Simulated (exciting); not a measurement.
# X-ray absorption near the O K edge of SiO₂: the core exciton

SiO₂ (space group P6₄22, No. 181), a = 5.061 Å and c = 5.541 Å. The absorbing O atom has two Si at 1.61 Å as nearest neighbours. The all-electron program exciting solved the Bethe–Salpeter equation for the O K edge on PBEsol bands, with 41 empty bands on 3 × 3 × 3 k-points and a Lorentzian half width of 0.45 eV. The curves differ in how much of the interaction between the excited electron and the core hole they keep.

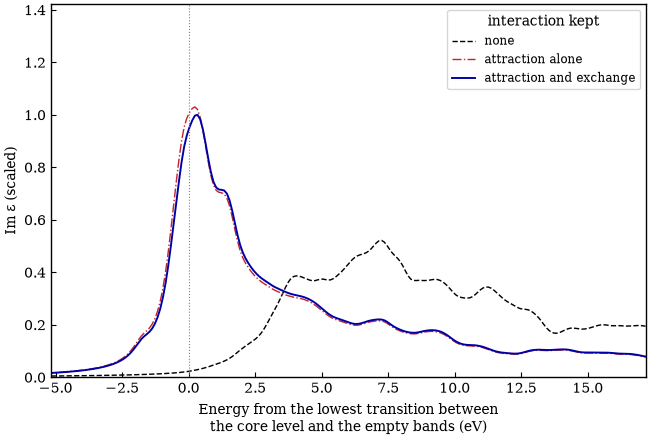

In the range drawn the curve without any interaction is highest at 7.2 eV, the one with the full interaction at 0.3 eV. Of the absorption drawn, the part below 3 eV rises from 6 to 55 %: the attraction between the electron and the hole moves weight down. The first bright line lies 1.7 eV below the plot's zero: there the electron is bound to the core hole, though the broadening merges the line with its neighbours. On 27 k-points such energies aren't converged. Small wiggles at higher energy come partly from the coarse mesh. This is not the usual form of SiO₂, which has the space group P3₁21.

Values given without a source come from calculations.

Wall times in the study that this comes from, which may hold more runs than are used here (exciting, PBEsol, LAPW, SiO2, 9 atoms, k-mesh 3×3×3), on shared hosts:

| run | empty bands | hardware | runs | wall time |
| --- | --- | --- | --- | --- |
| SCF | – | 2 MPI ranks of Intel Xeon at 2.50GHz (Skylake/Cascade Lake) | 2 | 12 to 14 min each |
| core-level BSE | 41 | 2 MPI ranks of Intel Xeon at 2.50GHz (Skylake/Cascade Lake) | 1 | 77 min |
| independent-particle core spectrum, from stored matrix elements | 41 | 2 threads of Intel Xeon at 2.50GHz (Skylake/Cascade Lake) | 1 | 3 s |
| core-level BSE without exchange, from stored matrix elements | 41 | 2 threads of Intel Xeon at 2.50GHz (Skylake/Cascade Lake) | 1 | 24 s |

Each time is that of one step. Some steps read the files of earlier runs, which need not all be listed here.
